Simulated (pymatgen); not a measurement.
# X-ray and neutron powder patterns of VAs

VAs, orthorhombic, space group Pnma (No. 62), a = 5.843 Å, b = 3.362 Å and c = 6.188 Å (computed by DFT). Both patterns were computed from this one structure by kinematic theory, for Mo Kα₁ radiation (0.7093 Å) and neutrons of 1.225 Å (nuclear scattering alone). The axis d doesn’t depend on the wavelength, so lines of the same planes stand at the same place.

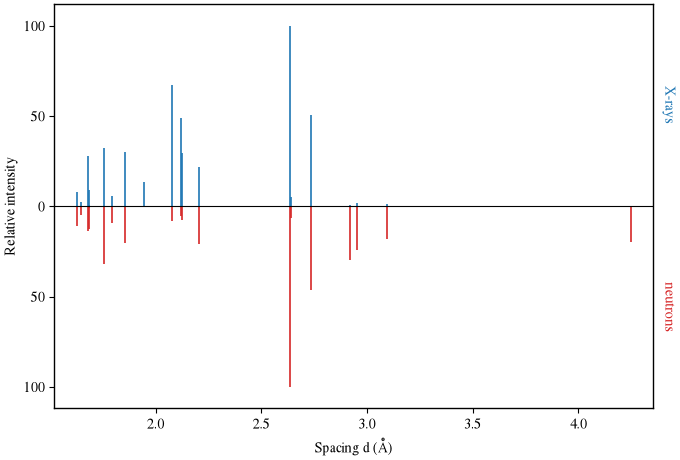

(111), at d = 2.636 Å, is the strongest line with both in the range shown. (200) goes from 1 % with X-rays to 30 % with neutrons. (211) goes from 67 % with X-rays to 8 % with neutrons. X-rays scatter from electrons, so As with 33 of them outweighs V with 23, and the atoms' scattering falls off towards small d. Neutrons scatter from nuclei, without such a fall-off, and with scattering lengths that have nothing to do with the number of electrons: 6.6 fm for As and −0.4 fm for V. The negative sign of V means a phase opposite to that of the other nuclei. Both patterns are scaled to their strongest line in the range shown; lines under about 0.5 % are missing. Whether VAs takes this structure at room conditions isn't tested here.

Wall times of the underlying runs (pymatgen, VAs), all on 1 thread of Arm Neoverse V2, shared host:

| run | wall time |
| --- | --- |
| X-ray powder pattern | 1.1 s |
| neutron powder pattern | 1.1 s |
